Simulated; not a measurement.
# The hydrogen interstitial H_i (antibonding, by C) in SiC (P6_3mc) at charge −1

How does the lattice of SiC (P6_3mc) respond to H_i (antibonding, by C) at charge −1, and which states lie at the filling edge? The model is a cell of 108 host atoms with 1 H put in.

Method: plane-wave PAW DFT, r2SCAN; relaxation and single points of a defect supercell at fixed charge in a uniform background.

## (1) Set-up

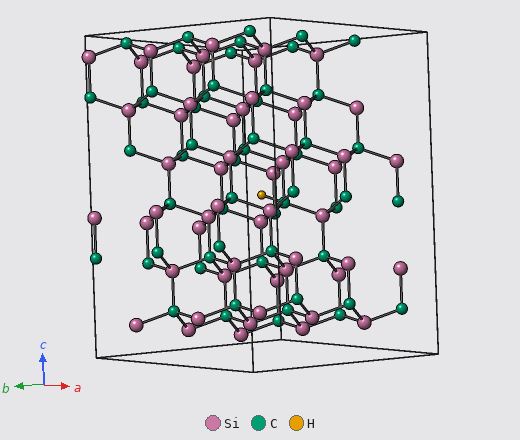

Start, viewed from a free direction; silicon pink, carbon teal, hydrogen orange.

The cell holds 109 atoms: 54 Si, 54 C and 1 H. Its edges and angles: a = 9.236 Å, b = 9.236 Å, c = 15.108 Å, α = 90.0°, β = 90.0°, γ = 120.0°. It derives from SiC (space group P6_3mc). Nearest the centre at fractional (0.491, 0.509, 0.566): H109 at 0.00 Å, C59 at 1.10 Å, Si51 at 1.84 Å, Si101 at 1.84 Å, Si53 at 1.84 Å, C57 at 2.27 Å, C23 at 2.27 Å, C71 at 2.27 Å. The cell carries charge −1.

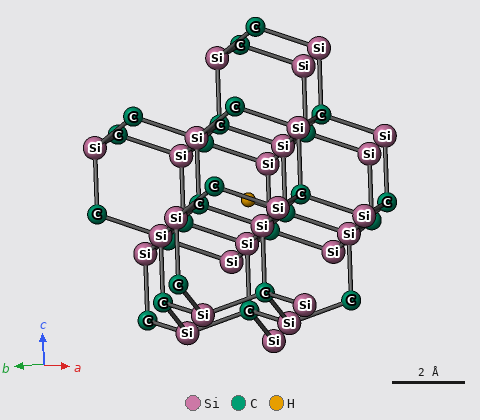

The atoms within 5 Å of the centre.

Known beforehand: the electronic dielectric constant, (7.09, 7.09, 7.35), and the static one, (10.43, 10.43, 10.95), computed on the host (DFPT, PBEsol, on the r2SCAN cell), and a cell off the functional's own equilibrium shifts the ionic part.

The cell's shortest repeat is 9.2 Å.

## (2) Relaxation, r2SCAN

Each atom starts 0.05 Å or so off its site in a random direction: a symmetric start keeps its symmetry, and would miss off-centre moves and Jahn–Teller distortions. Forces are taken at one point at (¼, ¼, ¼). The cell holds 1 electron more than the neutral one, with a uniform background that keeps it neutral on the whole.

qm1.relax/input.yaml reads:

```yaml
crystal:
  lattice:
    - [9.23599493, 0.0, 0.0]
    - [-4.61799746, 7.99860624, 0.0]
    - [0.0, 0.0, 15.1078644]
  atoms:
    - { symbol: Si, position: [0.11111111, 0.22222222, 0.8329854] }
    - { symbol: Si, position: [0.22222222, 0.11111111, 0.3329854] }
    - { symbol: Si, position: [0.22222222, 0.11111111, 0.66650102] }
[... 1 atom line left out ...]
    - { symbol: Si, position: [0.0, 0.0, 0.49972248] }
[... 3 atom lines left out ...]
    - { symbol: C, position: [0.11111111, 0.22222222, 0.70799668] }
[... 1 atom line left out ...]
    - { symbol: C, position: [0.22222222, 0.11111111, 0.54152848] }
[... 2 atom lines left out ...]
    - { symbol: Si, position: [0.22222222, 0.44444444, 0.3329854] }
    - { symbol: Si, position: [0.22222222, 0.44444444, 0.66650102] }
[... 1 atom line left out ...]
    - { symbol: Si, position: [0.0, 0.33333333, 0.49972248] }
[... 3 atom lines left out ...]
    - { symbol: C, position: [0.11111111, 0.55555556, 0.70799668] }
[... 1 atom line left out ...]
    - { symbol: C, position: [0.22222222, 0.44444444, 0.54152848] }
[... 3 atom lines left out ...]
    - { symbol: Si, position: [0.22222222, 0.77777778, 0.66650102] }
[... 1 atom line left out ...]
    - { symbol: Si, position: [0.0, 0.66666667, 0.49972248] }
[... 5 atom lines left out ...]
    - { symbol: C, position: [0.22222222, 0.77777778, 0.54152848] }
[... 1 atom line left out ...]
    - { symbol: Si, position: [0.44444444, 0.22222222, 0.8329854] }
[... 1 atom line left out ...]
    - { symbol: Si, position: [0.55555556, 0.11111111, 0.66650102] }
[... 1 atom line left out ...]
    - { symbol: Si, position: [0.33333333, 0.0, 0.49972248] }
[... 3 atom lines left out ...]
    - { symbol: C, position: [0.44444444, 0.22222222, 0.70799668] }
[... 1 atom line left out ...]
    - { symbol: C, position: [0.55555556, 0.11111111, 0.54152848] }
[... 1 atom line left out ...]
    - { symbol: Si, position: [0.44444444, 0.55555556, 0.8329854] }
    - { symbol: Si, position: [0.55555556, 0.44444444, 0.3329854] }
    - { symbol: Si, position: [0.55555556, 0.44444444, 0.66650102] }
[... 1 atom line left out ...]
    - { symbol: Si, position: [0.33333333, 0.33333333, 0.49972248] }
[... 2 atom lines left out ...]
    - { symbol: C, position: [0.33333333, 0.33333333, 0.37436694] }
    - { symbol: C, position: [0.44444444, 0.55555556, 0.70799668] }
[... 1 atom line left out ...]
    - { symbol: C, position: [0.55555556, 0.44444444, 0.54152848] }
[... 2 atom lines left out ...]
    - { symbol: Si, position: [0.55555556, 0.77777778, 0.3329854] }
    - { symbol: Si, position: [0.55555556, 0.77777778, 0.66650102] }
[... 1 atom line left out ...]
    - { symbol: Si, position: [0.33333333, 0.66666667, 0.49972248] }
[... 2 atom lines left out ...]
    - { symbol: C, position: [0.33333333, 0.66666667, 0.37436694] }
    - { symbol: C, position: [0.44444444, 0.88888889, 0.70799668] }
[... 1 atom line left out ...]
    - { symbol: C, position: [0.55555556, 0.77777778, 0.54152848] }
[... 5 atom lines left out ...]
    - { symbol: Si, position: [0.66666667, 0.0, 0.49972248] }
[... 7 atom lines left out ...]
    - { symbol: Si, position: [0.77777778, 0.55555556, 0.8329854] }
[... 1 atom line left out ...]
    - { symbol: Si, position: [0.88888889, 0.44444444, 0.66650102] }
[... 1 atom line left out ...]
    - { symbol: Si, position: [0.66666667, 0.33333333, 0.49972248] }
[... 2 atom lines left out ...]
    - { symbol: C, position: [0.66666667, 0.33333333, 0.37436694] }
    - { symbol: C, position: [0.77777778, 0.55555556, 0.70799668] }
[... 1 atom line left out ...]
    - { symbol: C, position: [0.88888889, 0.44444444, 0.54152848] }
[... 2 atom lines left out ...]
    - { symbol: Si, position: [0.88888889, 0.77777778, 0.3329854] }
    - { symbol: Si, position: [0.88888889, 0.77777778, 0.66650102] }
[... 1 atom line left out ...]
    - { symbol: Si, position: [0.66666667, 0.66666667, 0.49972248] }
[... 2 atom lines left out ...]
    - { symbol: C, position: [0.66666667, 0.66666667, 0.37436694] }
    - { symbol: C, position: [0.77777778, 0.88888889, 0.70799668] }
[... 1 atom line left out ...]
    - { symbol: C, position: [0.88888889, 0.77777778, 0.54152848] }
[... 1 atom line left out ...]
    - { symbol: H, position: [0.490717, 0.509283, 0.565909] }
  host:
    repeats: [3, 3, 1]
    atoms:
      - { symbol: Si, position: [0.33333333, 0.66666667, 0.8329854] }
      - { symbol: Si, position: [0.66666667, 0.33333333, 0.3329854] }
      # ... 10 more atoms of the perfect host
total_charge: -1
basis:
  ecutwfc: 500
  xc_grid: 2
hamiltonian:
  xc: r2scan
  pseudopotentials: { kind: paw, paw: { folder: soft_1 } }
kpoints:
  mp_grid: { grid: [1, 1, 1], shift: [0.25, 0.25, 0.25] }
scf:
  occupations: { method: fixed }
  max_iter: 60
output:
  forces: true
  charged_corrections:
    epsilon: [7.09, 7.09, 7.35]
    static_epsilon: [10.43, 10.43, 10.95]
    defect_position: [0.490717, 0.509283, 0.565909]
relax:
  f_tol: 0.02
  max_steps: 80
  random_displacement: { amplitude: 0.05, seed: 3824 }
checkpoint:
  write: "../qm1.relax.run"
  compress: false
  write_wavefunctions: true
  write_every: 100000
```

On the command line:

```console
$ dft run input.yaml --threads 4 --pin off --max-ram 15073MiB --backend cpu --events-out ev --progress --plain --runs-dir out
```

Numbers of over 12 decimals in the logs are rounded to 6 here.

What it wrote:

```text
[... repeated set-up lines and file paths are left out, and long positions are rounded to six places ...]
Engine: dft, aarch64-unknown-linux-gnu
Pseudopotentials: kind: paw
Pseudopotential: Si, paw, valence charge 4, recommended cutoff 500 eV (meta_gga), soft_1/Si.paw
Pseudopotential: C, paw, valence charge 4, recommended cutoff 500 eV (meta_gga), soft_1/C.paw
Pseudopotential: H, paw, valence charge 1, recommended cutoff 500 eV (meta_gga), soft_1/H.paw
Functional definition: r2SCAN
  parameter k0 = 0.174
  parameter k1 = 0.065
  parameter a1 = 4.9479
  exchange = r2scan_x(k0 = k0, k1 = k1, a1 = a1)
  correlation = r2scan_c
Crystal: 109 atoms, lattice volume = 1116.095 Å³
Basis set: ecut = 500 eV, 28399 PW (Γ), exchange–correlation on 144×144×240 points (8 copies of the dense FFT grid, shifted against one another)
Bands: 326, of which v1, the nominal top of the filled ones, is band 217 counted from 1 (216 counted from 0)
Symmetry: 1 space group operations
k-points: 1
Non-local potential: Si, projectors of the file, l = 0: 2, l = 1: 2, l = 2: 1
Non-local potential: C, projectors of the file, l = 0: 2, l = 1: 2, l = 2: 1
Non-local potential: H, projectors of the file, l = 0: 2, l = 1: 1
PAW form: soft (Blöchl's): semilocal exchange-correlation on the pseudo side does not see the compensation charge
PAW frozen core: Si, regenerated for the run's functional (the file was generated under x = pbe(κ = 0.804, μ = 0.219515), c = pbe(β = 0.066725))
PAW frozen core: C, regenerated for the run's functional (the file was generated under x = pbe(κ = 0.804, μ = 0.219515), c = pbe(β = 0.066725))
PAW one-centre angular grid: Si, 302 points (default); XC on 160 Gauss nodes
PAW one-centre angular grid: C, 302 points (default); XC on 219 of its mesh's 2255 points in the sphere
PAW one-centre angular grid: H, 302 points (default); XC on 160 Gauss nodes
Initial density: superposition of atomic densities (chi_scale 0.1, normalization cell, long waves kept (reshape's long-wave potential 0.03 eV rms))
Initial wavefunctions: pseudopotential atomic-orbital guess
Functional: x = r2scan, c = r2scan; τ floored in thin density (d = 2e-4 eV/Å³)
SCF iter   1: F=—  HF=-48188.824154 eV  |F-HF|=—  |Δ(HF+E_count)|=         —  Δρ=1.31e-1  dr2=2.36e2  dr2_τ=2.74e1  ethr=3.10e-3  ⟨swp⟩=5.0  Hψ=1117  notcnv=0  defer=105
preconditioner: auto → Resta (q_TF=auto, 2.331 Å⁻¹)  ε∞=3.9  [insulator: Δε(μ)=0.072 eV  Ē_g=13.690 eV  n_scr=244 (ndim 8)  ℏωp=23.2 eV  f_vac=0.000  ε∞_Penn≈3.9]
SCF iter   2: F=—  HF=-48130.518071 eV  |F-HF|=—  |Δ(HF+E_count)|=    5.83e1  Δρ=4.84e-2  dr2=2.44e1  dr2_τ=2.67e0  ethr=3.10e-3  ⟨swp⟩=3.0  Hψ=678  notcnv=0  defer=105
SCF iter   3: F=—  HF=-48131.907947 eV  |F-HF|=—  |Δ(HF+E_count)|=    1.39e0  Δρ=1.85e-2  dr2=2.99e0  dr2_τ=8.31e-2  ethr=3.10e-3  ⟨swp⟩=2.0  Hψ=502  notcnv=0  defer=105
SCF iter   4: F=—  HF=-48132.880735 eV  |F-HF|=—  |Δ(HF+E_count)|=   9.73e-1  Δρ=4.77e-3  dr2=4.38e0  dr2_τ=1.48e-2  ethr=6.89e-4  ⟨swp⟩=5.0  Hψ=346  notcnv=0  defer=107
SCF iter   5: F=—  HF=-48132.381508 eV  |F-HF|=—  |Δ(HF+E_count)|=   4.99e-1  Δρ=1.66e-3  dr2=2.05e-1  dr2_τ=1.40e-3  ethr=6.89e-4  ⟨swp⟩=3.0  Hψ=342  notcnv=0  defer=106
SCF iter   6: F=—  HF=-48132.384745 eV  |F-HF|=—  |Δ(HF+E_count)|=   3.24e-3  Δρ=9.57e-4  dr2=2.04e-1  dr2_τ=3.73e-4  ethr=4.72e-5  ⟨swp⟩=4.0  Hψ=339  notcnv=0  defer=107
SCF iter   7: F=—  HF=-48132.374043 eV  |F-HF|=—  |Δ(HF+E_count)|=   1.07e-2  Δρ=4.32e-4  dr2=3.30e-2  dr2_τ=4.89e-5  ethr=4.70e-5  ⟨swp⟩=2.0  Hψ=222  notcnv=0  defer=107
SCF iter   8: F=—  HF=-48132.371872 eV  |F-HF|=—  |Δ(HF+E_count)|=   2.17e-3  Δρ=1.59e-4  dr2=1.79e-3  dr2_τ=9.89e-6  ethr=7.61e-6  ⟨swp⟩=3.0  Hψ=348  notcnv=0  defer=107
SCF iter   9: F=—  HF=-48132.371374 eV  |F-HF|=—  |Δ(HF+E_count)|=   4.98e-4  Δρ=6.14e-5  dr2=4.13e-4  dr2_τ=1.01e-6  ethr=4.12e-7  ⟨swp⟩=2.0  Hψ=327  notcnv=0  defer=107
SCF iter  10: F=-48132.371338 eV  HF=-48132.371344 eV  |F-HF|=5.47e-6  |Δ(HF+E_count)|=   3.02e-5  Δρ=1.40e-5  dr2=6.60e-6  dr2_τ=2.87e-7  ethr=2.30e-9  ⟨swp⟩=4.0  Hψ=1310  notcnv=0
SCF 1 converged in 10 iterations: F = -48132.371338 eV  dr2 = 6.60e-6
  greatest PAW one-centre occupation: 0.673 electrons in one spin orbital (limit 2), on the C atom at site 58 (counted from 0), in its partial waves of l = 0
relax step   1: F+E_penalty+E_count = -48132.37133845 eV  Δ(F+E_penalty+E_count) = +0.000e0 eV  max|allowed force component| = 3.665e0 eV/Å  Δτ_max = 0.0000 Å  (10 SCF iters, dr2 threshold 1.00e-5 eV, accepted)
[... the SCF cycles and remarks between the steps are left out from here to the last step ...]
relax step   2: F+E_penalty+E_count = -48135.46644239 eV  Δ(F+E_penalty+E_count) = -3.095e0 eV  max|allowed force component| = 1.550e0 eV/Å  Δτ_max = 0.1042 Å  (7 SCF iters, dr2 threshold 1.00e-4 eV, accepted)
relax step   3: F+E_penalty+E_count = -48136.07371586 eV  Δ(F+E_penalty+E_count) = -6.073e-1 eV  max|allowed force component| = 4.050e0 eV/Å  Δτ_max = 0.2000 Å  (6 SCF iters, dr2 threshold 1.00e-4 eV, accepted)
relax step   4: F+E_penalty+E_count = -48136.40937434 eV  Δ(F+E_penalty+E_count) = -3.357e-1 eV  max|allowed force component| = 3.892e-1 eV/Å  Δτ_max = 0.1043 Å  (6 SCF iters, dr2 threshold 1.00e-4 eV, accepted)
relax step   5: F+E_penalty+E_count = -48136.42598067 eV  Δ(F+E_penalty+E_count) = -1.661e-2 eV  max|allowed force component| = 4.092e-1 eV/Å  Δτ_max = 0.0897 Å  (5 SCF iters, dr2 threshold 9.47e-6 eV, accepted)
relax step   6: F+E_penalty+E_count = -48136.42924544 eV  Δ(F+E_penalty+E_count) = -3.265e-3 eV  max|allowed force component| = 5.706e-1 eV/Å  Δτ_max = 0.1979 Å  (6 SCF iters, dr2 threshold 1.05e-5 eV, accepted)
relax step   7: F+E_penalty+E_count = -48136.49498930 eV  Δ(F+E_penalty+E_count) = -6.574e-2 eV  max|allowed force component| = 3.994e-1 eV/Å  Δτ_max = 0.2000 Å  (5 SCF iters, dr2 threshold 1.00e-4 eV, accepted)
relax step   8: F+E_penalty+E_count = -48136.57204484 eV  Δ(F+E_penalty+E_count) = -7.706e-2 eV  max|allowed force component| = 6.705e-1 eV/Å  Δτ_max = 0.1735 Å  (5 SCF iters, dr2 threshold 7.82e-5 eV, accepted)
relax step   9: F+E_penalty+E_count = -48136.66626890 eV  Δ(F+E_penalty+E_count) = -9.422e-2 eV  max|allowed force component| = 1.430e0 eV/Å  Δτ_max = 0.1939 Å  (5 SCF iters, dr2 threshold 1.00e-4 eV, accepted)
relax step  10: F+E_penalty+E_count = -48136.81026942 eV  Δ(F+E_penalty+E_count) = -1.440e-1 eV  max|allowed force component| = 2.159e0 eV/Å  Δτ_max = 0.1982 Å  (5 SCF iters, dr2 threshold 1.00e-4 eV, accepted)
relax step  11: F+E_penalty+E_count = -48136.90768420 eV  Δ(F+E_penalty+E_count) = -9.741e-2 eV  max|allowed force component| = 2.317e0 eV/Å  Δτ_max = 0.1450 Å  (5 SCF iters, dr2 threshold 1.00e-4 eV, accepted)
relax step  12: F+E_penalty+E_count = -48137.04716406 eV  Δ(F+E_penalty+E_count) = -1.395e-1 eV  max|allowed force component| = 5.409e-1 eV/Å  Δτ_max = 0.1539 Å  (5 SCF iters, dr2 threshold 1.00e-4 eV, accepted)
relax step  13: F+E_penalty+E_count = -48137.05021512 eV  Δ(F+E_penalty+E_count) = -3.051e-3 eV  max|allowed force component| = 2.654e-1 eV/Å  Δτ_max = 0.0339 Å  (5 SCF iters, dr2 threshold 1.83e-5 eV, accepted)
relax step  14: F+E_penalty+E_count = -48137.06592656 eV  Δ(F+E_penalty+E_count) = -1.571e-2 eV  max|allowed force component| = 5.229e-2 eV/Å  Δτ_max = 0.0111 Å  (5 SCF iters, dr2 threshold 4.40e-6 eV, accepted)
relax step  15: F+E_penalty+E_count = -48137.06621273 eV  Δ(F+E_penalty+E_count) = -2.862e-4 eV  max|allowed force component| = 2.979e-2 eV/Å  Δτ_max = 0.0057 Å  (5 SCF iters, accepted)
SCF iter   1: F=—  HF=-48137.066737 eV  |F-HF|=—  |Δ(HF+E_count)|=         —  Δρ=6.85e-5  dr2=1.01e-4  dr2_τ=3.09e-5  ethr=1.95e-7  ⟨swp⟩=5.0  Hψ=620  notcnv=0  defer=107
SCF iter   2: F=—  HF=-48137.066733 eV  |F-HF|=—  |Δ(HF+E_count)|=   3.85e-6  Δρ=3.37e-5  dr2=1.11e-5  dr2_τ=2.47e-7  ethr=2.32e-8  ⟨swp⟩=2.0  Hψ=367  notcnv=0  defer=105
SCF iter   3: F=—  HF=-48137.066285 eV  |F-HF|=—  |Δ(HF+E_count)|=   4.48e-4  Δρ=1.27e-5  dr2=1.56e-6  dr2_τ=4.76e-8  ethr=2.57e-9  ⟨swp⟩=2.0  Hψ=385  notcnv=0  defer=104
SCF iter   4: F=-48137.066285 eV  HF=-48137.066285 eV  |F-HF|=8.75e-9  |Δ(HF+E_count)|=   2.20e-8  Δρ=2.51e-6  dr2=5.45e-8  dr2_τ=3.22e-9  ethr=2.30e-11  ⟨swp⟩=4.0  Hψ=1200  notcnv=0
SCF 16 converged in 4 iterations: F = -48137.066285 eV  dr2 = 5.45e-8
relax step  16: F+E_penalty+E_count = -48137.06628488 eV  Δ(F+E_penalty+E_count) = -7.216e-5 eV  max|allowed force component| = 3.813e-3 eV/Å  Δτ_max = 0.0022 Å  (4 SCF iters, accepted)
NSCF: frozen V_eff on 1 k-points
the band table was solved once a step of the walk had ended and its energy, with any forces and stress, was formed, with the checks that follow a solve (1720 applications of the Hamiltonian). They found nothing against the state; [...]
iter 1 solved again at ethr=1.25e-11 eV; its pass at ethr=3.10e-3 eV (dr2=5.44e-8 eV) is discarded
SCF iter   1: F=—  HF=-48137.066285 eV  |F-HF|=—  |Δ(HF+E_count)|=         —  Δρ=2.51e-6  dr2=5.45e-8  dr2_τ=3.22e-9  ethr=1.25e-11  ⟨swp⟩=1.0  Hψ=905  notcnv=0
SCF iter   2: F=-48137.066285 eV  HF=-48137.066285 eV  |F-HF|=6.70e-9  |Δ(HF+E_count)|=   1.22e-8  Δρ=1.50e-6  dr2=1.72e-8  dr2_τ=3.44e-10  ethr=1.25e-11  ⟨swp⟩=4.0  Hψ=731  notcnv=0
SCF 17 converged in 2 iterations: F = -48137.066285 eV  dr2 = 1.72e-8
NSCF: frozen V_eff on 1 k-points
the band table was solved once a step of the walk had ended and its energy, with any forces and stress, was formed, with the checks that follow a solve (1060 applications of the Hamiltonian). They found nothing against the state; [...]
SCF converged after 2 iterations
Free energy (F): -48137.066285 eV
Harris-Foulkes:  -48137.066285 eV  (|F-HF|=6.70e-9)
Internal energy: -48137.066285 eV  (E = F + TS)
E sigma→0 (E₀):  -48137.066285 eV
Fermi energy:    11.521461 eV
--- Per-component energies (eV) ---
  E_band       = 1374.877082
  E_kinetic    = 7255.675821
  E_local      = -5161.907999  (includes V_loc(G=0)·N_el)
  E_nonlocal   = 2386.275315
  E_hartree    = 1750.967390
  E_xc         = -5502.723530
  E_vxc        = -6397.769537  (∫ρ·V_xc dr)
  E_paw        = -33476.834354  (= ΣΔE_a)
  E_vpaw       = -507.464798  (= ΣTr[D̂ρ^β])
  E_aug_tail   = 0.000708  (compensation charges beyond the density's cutoff)
  E_vtau       = 298.132798  (kinetic-family band-sum trace: ∫τ·v_τ [+ j·A + Jᵃ·Aᵃ] dr)
  E_ewald      = -15383.054460
  E_core_change = -5.465177  (= ΣΔE_core)
  E_smearing   = -0.000000  (= −TS)
  E_closure    = -0.000000  (closes the sum)
  E_deformation_potential = -18.109043  (in the stress; not in F)
  Σ components = -48137.066285   (vs F -48137.066285, Δ=0.00e0)
--- Forces (eV/Å), atoms counted from 1 ---
  atom   1  Si    -0.00044548     0.00003064    -0.00086449
  atom   2  Si     0.00044079    -0.00008100    -0.00067358
  [... 12 atoms left out ...]
  atom  15  Si     0.00017234    -0.00048725    -0.00084954
  [... 7 atoms left out ...]
  atom  23  C      0.00022936     0.00019367    -0.00045220
  [... 27 atoms left out ...]
  atom  51  Si    -0.00025103     0.00045055    -0.00219270
  [... 1 atom left out ...]
  atom  53  Si     0.00010173    -0.00029984    -0.00087690
  [... 3 atoms left out ...]
  atom  57  C     -0.00008617     0.00005097    -0.00044995
  [... 1 atom left out ...]
  atom  59  C      0.00284171    -0.00383844     0.00240141
  [... 3 atoms left out ...]
  atom  63  Si    -0.00008572    -0.00006830    -0.00041879
  [... 7 atoms left out ...]
  atom  71  C     -0.00062873    -0.00034173    -0.00061306
  [... 29 atoms left out ...]
  atom 101  Si     0.00110942    -0.00019339    -0.00026132
  [... 7 atoms left out ...]
  atom 109  H     -0.00270558     0.00251091    -0.00328493
  max |Σ_I F_I| component: 7.15e-2 eV/Å
--- Charged-cell corrections in eV (Makov–Payne, q = -1.000 e, ε = [10.430, 10.430, 10.950]) ---
  F (periodic)     = -48137.066285  (uncorrected; the corrections below are reported, never added to it)
  E_corr1          = +0.166523  (monopole, q²α_M/2ε̄L, of the cell on which ε is isotropic)
  F Makov-Payne    = -48136.899762  (F + E_corr1; no measured alignment; for a localised charge, not one spread in a band: unchecked)
  no potential alignment in this run, which stands beside a crystal: run the host's input off dft write-host-input, and read the two finished runs by dft place-levels (neither reads a slab, a wire or a sheet, whose cell leaves a vacuum)
--- Band table (eV) ---
  k-point 0: bands = ["-6.4912", "-6.1935", "-6.0094", "-5.9947", [... 318 left out ...] "18.1416", "18.1516", "18.1942", "18.2137"]
--- Relaxed structure (16 steps of the walk, 16 accepted, 0 SCFs on fresh bases) ---
  F+E_penalty+E_count = -48137.06628488 eV   max|allowed force component| = 3.813e-3 eV/Å
  atoms:
    - { symbol: Si, position: [0.109594, 0.218811, 0.833265] }
    - { symbol: Si, position: [0.221906, 0.112863, 0.332848] }
    [... 12 atoms left out ...]
    - { symbol: Si, position: [0.220105, 0.441323, 0.666582] }
    [... 7 atoms left out ...]
    - { symbol: C, position: [0.221567, 0.442961, 0.541457] }
    [... 27 atoms left out ...]
    - { symbol: Si, position: [0.549802, 0.434634, 0.670784] }
    [... 1 atom left out ...]
    - { symbol: Si, position: [0.325898, 0.326493, 0.500683] }
    [... 3 atoms left out ...]
    - { symbol: C, position: [0.442053, 0.550660, 0.709253] }
    [... 1 atom left out ...]
    - { symbol: C, position: [0.539606, 0.415014, 0.548278] }
    [... 3 atoms left out ...]
    - { symbol: Si, position: [0.552007, 0.773666, 0.667421] }
    [... 7 atoms left out ...]
    - { symbol: C, position: [0.547881, 0.777889, 0.545363] }
    [... 29 atoms left out ...]
    - { symbol: Si, position: [0.709882, 0.756659, 0.484509] }
    [... 7 atoms left out ...]
    - { symbol: H, position: [0.608486, 0.545927, 0.529849] }
```

The job ended after 6.4 min (4 threads of Arm Neoverse V2, shared host; peak memory 3 GiB; 25 min of CPU time).

(Continued in part 2 of 2.)

[Logs are printed without paths, hosts, clocks, repeated set-up lines and the standing remarks that a program may print on its own settings, such as how far it seeks lower states.]

[Hosts, paths, dates, database ids (printed as entryN), source tags and the programs' standing remarks are cut or masked in the printed files.]

[A defect's name tells the site on which it was built; relaxed atoms can leave that site.]

[For some hosts the program warned that the k-mesh of the response run may be too coarse for force constants and the static dielectric constant; such warnings are not shown here.]
